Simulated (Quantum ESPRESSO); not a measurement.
Consider CdSe (Fm-3m).

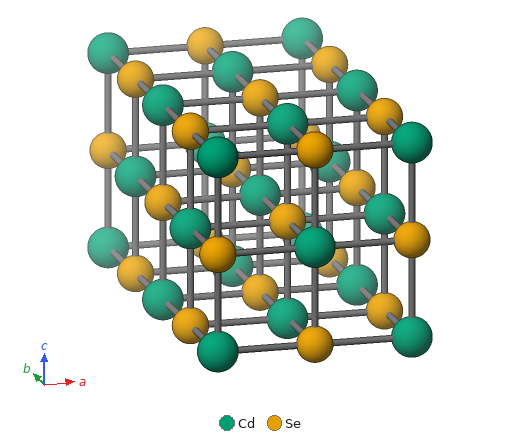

The structure (cadmium teal, selenium orange). 1×2×1 conventional cells are drawn. Some periodic images of atoms are drawn too.

```
Cd Se
1.0
     0.00000    2.87396    2.87396
     2.87396    0.00000    2.87396
     2.87396    2.87396    0.00000
Cd Se
1 1
Direct
  0.00000 0.00000 0.00000
  0.50000 0.50000 0.50000
```

Absorber: atom 1, with 6 Se at 2.87 Å (octahedral, site symmetry m-3m). Method: Quantum ESPRESSO XSpectra, LDA, excited-electron core hole (neutral cell), 8-atom cell with 5.7 Å between holes, 4×4×4 k points, dipole transitions, Lorentzian half width 3.64 eV (not a setting of the program: the run's 0.4 eV curve was folded afterwards with a further Lorentzian).

What does the Cd K edge look like?

Main maxima up to 30 eV above the zero (height): 5.7 eV (1.21) and 19.9 eV (0.98). A K edge sees empty p states on the absorber. 

The Cd K spectrum (energy from the energy zero of the input (xe0, at the border of filled and empty states); intensity scaled to a mean of 1 over the first 20 eV; folded afterwards to Lorentzian half width 3.64 eV; the points at xe0, where the cut of filled states can leave a spike, are interpolated):

| E (eV) | intensity |
| --- | --- |
| -2.0 | 0.39 |
| -0.5 | 0.54 |
| 1.0 | 0.74 |
| 2.5 | 0.96 |
| 4.0 | 1.14 |
| 5.5 | 1.21 |
| 7.0 | 1.18 |
| 8.5 | 1.10 |
| 10.0 | 1.01 |
| 11.5 | 0.96 |
| 13.0 | 0.95 |
| 14.5 | 0.95 |
| 16.0 | 0.95 |
| 17.5 | 0.96 |
| 19.0 | 0.97 |
| 20.5 | 0.97 |
| 22.0 | 0.94 |
| 23.5 | 0.91 |
| 25.0 | 0.91 |
| 26.5 | 0.94 |
| 28.0 | 0.99 |
| 29.5 | 1.04 |
| 31.0 | 1.07 |

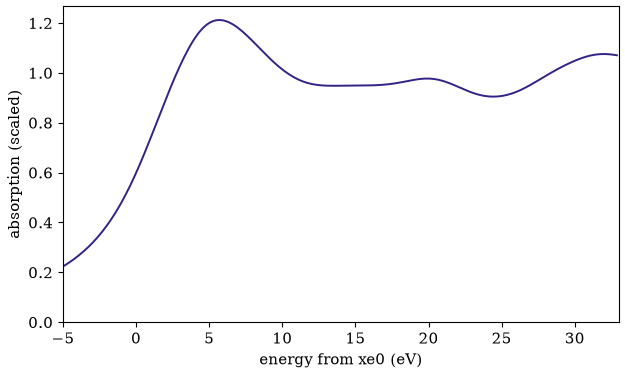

The Cd K edge.

The unit cell's mesh shows no gap over 0.35 eV. That is right for a metallic compound; for a small-gap or correlated insulator it would be the fault of the functional or of the assumed magnetic order, and the hole would be screened too well. The holes are only 5.7 Å apart, so the shape is probably not converged with cell size; no larger cell was run here. The structure is a computed Materials Project entry and may be a hypothetical form.

Wall times of the underlying runs (LDA, CdSe, cutoff 40 Ry), all on 4 MPI ranks of Intel Xeon Gold 6455B (Sapphire Rapids), shared host:

| program | run | atoms | k-mesh | core hole | wall time |
| --- | --- | --- | --- | --- | --- |
| Quantum ESPRESSO's pw.x | SCF | 2 | 8×8×8 | – | 4.7 s |
| Quantum ESPRESSO's pw.x | SCF | 8 | 5×5×5 | XCH | 19 s |
| Quantum ESPRESSO's xspectra.x | absorption spectrum | 8 | 4×4×4 | XCH | 22 s |

Each time is that of one step. Some steps read the files of earlier runs, which need not all be listed here.

[Banner, clock and machine lines of the logs are left out without a mark of their own.]

[Logs are printed without paths, hosts, clocks, repeated set-up lines and the standing remarks that a program may print on its own settings, such as how far it seeks lower states.]

[Hosts, paths, dates, database ids (printed as entryN), source tags and the programs' standing remarks are cut or masked in the printed files.]

[Lists of maxima count a maximum above −3 eV only where it reaches 4 % of the highest in the window and stands out from its surroundings by 2 % of it (1.5 % where it reaches 55 %); shoulders and weaker maxima are passed over, and of the rest the first, up to two pre-edge ones and the few strongest are named.]

[This study's Quantum ESPRESSO runs used version 7.5.]
